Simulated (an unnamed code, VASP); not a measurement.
## Cross-check of RbAu between VASP and the unnamed code

Aim: how closely do two programs agree when they are given the same cell, functional and k mesh? The cell comes out of the VASP series on this material, whose earlier steps may have relaxed, scaled or displaced it; both programs get it as it stands.

Main program and level: unnamed code; plane waves, with VASP 6.6.1 beside it; relaxation of cell and atoms at r2SCAN with rVV10.

### 1. The starting structure

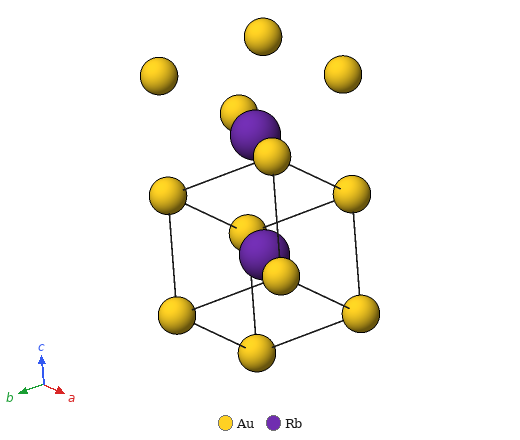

The cell as given, from a free direction (gold yellow, rubidium purple). 1×1×2 cells are drawn. Some periodic images of atoms are drawn too.

### 2. The unnamed code: relaxation of cell and atoms, r2SCAN with rVV10

The unnamed code runs on its default PAW (the set named soft_2) files.

The relaxed volume is the usual yardstick between codes: its relative difference is about their pressure difference at one cell divided by the bulk modulus.

The input, input.yaml:

```yaml
crystal:
  lattice:
    - [4.0401212265, 0.0, 0.0]
    - [0.0, 4.0401212265, 0.0]
    - [0.0, 0.0, 4.0401212265]
  atoms:
    - { symbol: Au, position: [0.0, 0.0, 0.0] }
    - { symbol: Rb, position: [0.5, 0.5, 0.5] }
hamiltonian:
  xc: r2scan
  pseudopotentials: { kind: paw }
  dispersion: rvv10
kpoints:
  mp_grid: { grid: [12, 12, 12] }
scf:
  occupations: { method: methfessel_paxton, width: 0.15 }
relax:
  f_tol: 0.01
  max_steps: 60
  cell: { stress_tol: 0.05 }
output:
  forces: true
  stress: true
  write_density: true
  write_potential: true
  elf: true
  volumetric_format: npy
```

The run is started by

```bash
$ dft run input.yaml --threads 4 --pin off --max-ram 9216MiB --backend cpu --events-out ev --progress --plain --runs-dir out
```

Numbers of over 12 decimals in the logs are rounded to 6 here.

Log:

```text
Engine: dft, aarch64-unknown-linux-gnu
Pseudopotentials: kind: paw
Pseudopotential: Au, paw, valence charge 19, recommended cutoff 500 eV (meta_gga), Au.paw
Pseudopotential: Rb, paw, valence charge 9, recommended cutoff 500 eV (meta_gga), Rb.paw
Functional definition: r2SCAN+rVV10
  parameter k0 = 0.174
  parameter k1 = 0.065
  parameter a1 = 4.9479
  exchange = r2scan_x(k0 = k0, k1 = k1, a1 = a1)
  correlation = r2scan_c + rvv10(11.95, 0.0093)
Crystal: 2 atoms, lattice volume = 65.945 Å³
Basis set: ecut = 500 eV, 1743 PW (Γ), exchange–correlation on 144×144×144 points (64 copies of the dense FFT grid, shifted against one another)
Bands: 18, of which v1, the nominal top of the filled ones, is band 14 counted from 1 (13 counted from 0)
Symmetry: 48 space group operations
Space group: Pm-3m (ITA 221), of the structure as read, at distance tolerance 4.0e-5 Å
k-points: 84 of 1728
Non-local potential: Au, projectors of the file, l = 0: 3, l = 1: 2, l = 2: 2, l = 3: 1
Non-local potential: Rb, projectors of the file, l = 0: 3, l = 1: 2, l = 2: 2
PAW form: soft (Blöchl's): semilocal exchange-correlation on the pseudo side does not see the compensation charge
rVV10 density: all electrons in the spheres
PAW frozen core: Au, regenerated for the run's functional (the file was generated under x = pbe(κ = 0.804, μ = 0.219515), c = pbe(β = 0.066725))
PAW frozen core: Rb, regenerated for the run's functional (the file was generated under x = pbe(κ = 0.804, μ = 0.219515), c = pbe(β = 0.066725))
PAW one-centre angular grid: Au, 590 points (default); XC on 160 Gauss nodes
PAW one-centre angular grid: Rb, 302 points (default); XC on 160 Gauss nodes
Initial density: superposition of atomic densities (neutral atoms: chi_scale 0, normalization atom), corrected by the library's trained network
Initial wavefunctions: pseudopotential atomic-orbital guess
Functional: x = r2scan, c = r2scan + rvv10(b = 11.95, C = 0.0093); τ floored in thin density (d = 2e-4 eV/Å³)
SCF iter   1: F=—  HF=-16437.381012 eV  |F-HF|=—  |Δ(HF+E_count)|=         —  Δρ=7.67e-3  dr2=5.57e-2  dr2_τ=2.28e-2  ethr=1.77e-3  ⟨swp⟩=5.9  Hψ=7894  notcnv=0
preconditioner: auto → Resta (q_TF=auto, 2.365 Å⁻¹)  ε∞=4.6  [insulator: Δε(μ)=0.429 eV  Ē_g=10.224 eV  σ=0.150 eV  W_gap=0.84  n_scr=18 (ndim 8)  ℏωp=19.4 eV  f_vac=0.011  D(μ)=0.01/eV (n_scr^D=0)  ε∞_Penn≈4.6]
SCF iter   2: F=—  HF=-16437.424421 eV  |F-HF|=—  |Δ(HF+E_count)|=   4.34e-2  S|Δr|=    0.00e0  Δρ=2.62e-3  dr2=3.61e-3  dr2_τ=2.12e-3  ethr=1.99e-4  ⟨swp⟩=2.0  Hψ=2962  notcnv=0
SCF iter   3: F=—  HF=-16437.426765 eV  |F-HF|=—  |Δ(HF+E_count)|=   2.34e-3  S|Δr|=    0.00e0  Δρ=1.25e-3  dr2=8.29e-4  dr2_τ=1.31e-4  ethr=1.29e-5  ⟨swp⟩=2.8  Hψ=2243  notcnv=0
SCF iter   4: F=—  HF=-16437.427180 eV  |F-HF|=—  |Δ(HF+E_count)|=   4.15e-4  S|Δr|=    0.00e0  Δρ=2.31e-4  dr2=3.73e-5  dr2_τ=2.22e-6  ethr=2.96e-6  ⟨swp⟩=2.0  Hψ=2685  notcnv=0
SCF iter   5: F=—  HF=-16437.427189 eV  |F-HF|=—  |Δ(HF+E_count)|=   8.52e-6  S|Δr|=    0.00e0  Δρ=4.73e-5  dr2=1.67e-6  dr2_τ=1.67e-7  ethr=1.33e-7  ⟨swp⟩=3.0  Hψ=2848  notcnv=0
SCF iter   6: F=-16437.427189 eV  HF=-16437.427189 eV  |F-HF|=2.08e-8  |Δ(HF+E_count)|=   6.25e-7  S|Δr|=    0.00e0  Δρ=8.29e-6  dr2=5.61e-8  dr2_τ=8.95e-9  ethr=3.57e-10  ⟨swp⟩=8.0  Hψ=11026  notcnv=0
SCF 1 converged in 6 iterations: F = -16437.427189 eV  dr2 = 5.61e-8
  greatest PAW one-centre occupation: 1.002 electrons in one spin orbital (limit 2), on the Au atom at site 0 (counted from 0), in its partial waves of l = 0
relax step   1: F+E_penalty+E_count = -16437.42718929 eV  Δ(F+E_penalty+E_count) = +0.000e0 eV  max|allowed force component| = 3.616e-31 eV/Å  Δτ_max = 0.0000 Å  P = -0.161 GPa  Ω = 65.945 Å³  (6 SCF iters, dr2 threshold 1.00e-7 eV, accepted)
[...]
relax step   2: F+E_penalty+E_count = -16437.42745926 eV  Δ(F+E_penalty+E_count) = -2.700e-4 eV  max|allowed force component| = 8.217e-32 eV/Å  Δτ_max = 0.0000 Å  P = -0.087 GPa  Ω = 65.680 Å³  energy of the carried Pulay correction = +6.438e-5 eV  (5 SCF iters, dr2 threshold 6.48e-8 eV, accepted)
[...]
relax step   3: F+E_penalty+E_count = -16437.42761724 eV  Δ(F+E_penalty+E_count) = -1.580e-4 eV  max|allowed force component| = 4.109e-31 eV/Å  Δτ_max = 0.0000 Å  P = +0.002 GPa  Ω = 65.371 Å³  energy of the carried Pulay correction = +1.397e-4 eV  (5 SCF iters, dr2 threshold 1.89e-8 eV, accepted)
[...]
relax step   4: F+E_penalty+E_count = -16437.42747997 eV  Δ(F+E_penalty+E_count) = +1.373e-4 eV  max|allowed force component| = 1.233e-30 eV/Å  Δτ_max = 0.0000 Å  P = +0.000 GPa  Ω = 65.371 Å³  stress off target by 3.34e-5 GPa  SCF on the basis re-selected at this cell (its energy is not comparable with the rows above)  (5 SCF iters)
basis re-selected at this cell: Δ(F+E_penalty+E_count) = +1.373e-4 eV, ΔP = -0.002 GPa vs the last step (what re-selecting the basis moved, of the pressure what is left beyond the Pulay correction that the steps carried, after the strain that the cell walked since its last selection, with what the two solves' SCF thresholds leave and, on support functions, any second-order correction that the steps lacked; it is no m [...]
SCF converged after 5 iterations
Stability not checked: this state was not tested for a lower state beside it, because cold or Methfessel-Paxton smearing, or corrected tetrahedra, fill the levels in a way that the test cannot read (fill_not_monotonic; see scf.lower_state_search)
Free energy (F): -16437.427480 eV
Harris-Foulkes:  -16437.427480 eV  (|F-HF|=2.18e-11)
Internal energy: -16437.427602 eV  (E = F + TS)
E sigma→0 (E₀):  -16437.427511 eV
Entropy (-TS):   0.000122 eV (0.061 meV/atom)
Fermi energy:    8.029397 eV
Step filling:    the computed levels leave a gap of 0.3446 eV = 2.3 smearing widths at the electron count; against every level under it full and every level over it empty, smearing changes F+E_penalty+E_count by +0.038 meV and its σ→0 estimate by +7.70e-3 meV
--- Per-component energies (eV) ---
  E_band       = -498.645975
  E_kinetic    = 802.611085
  E_local      = -3394.737467  (includes V_loc(G=0)·N_el)
  E_nonlocal   = 246.352737
  E_hartree    = 1345.503884
  E_xc         = -338.756810
  E_vxc        = -459.251604  (∫ρ·V_xc dr)
  E_paw        = -12366.490943  (= ΣΔE_a)
  E_vpaw       = -414.882688  (= ΣTr[D̂ρ^β])
  E_aug_tail   = 0.000533  (compensation charges beyond the density's cutoff)
  E_vtau       = 30.253704  (kinetic-family band-sum trace: ∫τ·v_τ [+ j·A + Jᵃ·Aᵃ] dr)
  E_ewald      = -2731.587370
  E_core_change = -0.323251  (= ΣΔE_core)
  E_smearing   = 0.000122  (= −TS)
  E_closure    = 0.000000  (closes the sum)
  Σ components = -16437.427480   (vs F -16437.427480, Δ=0.00e0)
--- Forces (eV/Å), atoms counted from 1 ---
  atom   1  Au    -0.00000000    -0.00000000     0.00000000
  atom   2  Rb    -0.00000000    -0.00000000     0.00000000
  max |Σ_I F_I| component: 2.79e-30 eV/Å
--- Stress (GPa, compression-positive) ---
        0.000033      -0.000000       0.000000
       -0.000000       0.000033      -0.000000
        0.000000      -0.000000       0.000033
  P = ⅓ Tr σ = 0.0000 GPa (0.000 kbar)
--- Band table (eV; the first three rows and the last of 84) ---
  k-point 0: bands = [... 10 lower, 4.3559, 4.9234, 4.9234, 4.9234, 12.7043, 12.7043, 14.5691, 14.5691]
  k-point 1: bands = [... 10 lower, 4.3888, 4.9189, 4.9189, 4.9260, 12.4917, 12.6979, 14.3989, 14.4064]
  k-point 2: bands = [... 10 lower, 4.4883, 4.9066, 4.9066, 4.9332, 11.7293, 12.6799, 14.0330, 14.0330]
  k-point 83: bands = [... 10 lower, 4.7524, 5.2189, 5.2189, 7.7543, 9.4600, 9.4600, 9.4600, 16.6994]
--- Relaxed structure (3 steps of the walk, 3 accepted, 1 SCFs on fresh bases) ---
  F+E_penalty+E_count = -16437.42747997 eV   max|allowed force component| = 1.233e-30 eV/Å   (the final SCF, on the basis selected at the relaxed cell)
  cell:  # Å, volume = 65.3712 Å³
    - [4.028365, 0, 0]
    - [0, 4.028365, 0]
    - [0, 0, 4.028365]
  atoms:
    - { symbol: Au, position: [0, 0, 0] }
    - { symbol: Rb, position: [0.5, 0.5, 0.5] }
```

Elapsed: 12 s, on 4 threads of Arm Neoverse V2, shared host; peak memory 0.67 GiB; 46 s of CPU time.

[end of part 1 of 2]

[Lines on the potential files, build, host, timing and source positions are cut from VASP's logs without a mark.]

[Logs are printed without paths, hosts, clocks, repeated set-up lines and the standing remarks that a program may print on its own settings, such as how far it seeks lower states.]

[Hosts, paths, dates, database ids (printed as entryN), source tags and the programs' standing remarks are cut or masked in the printed files.]
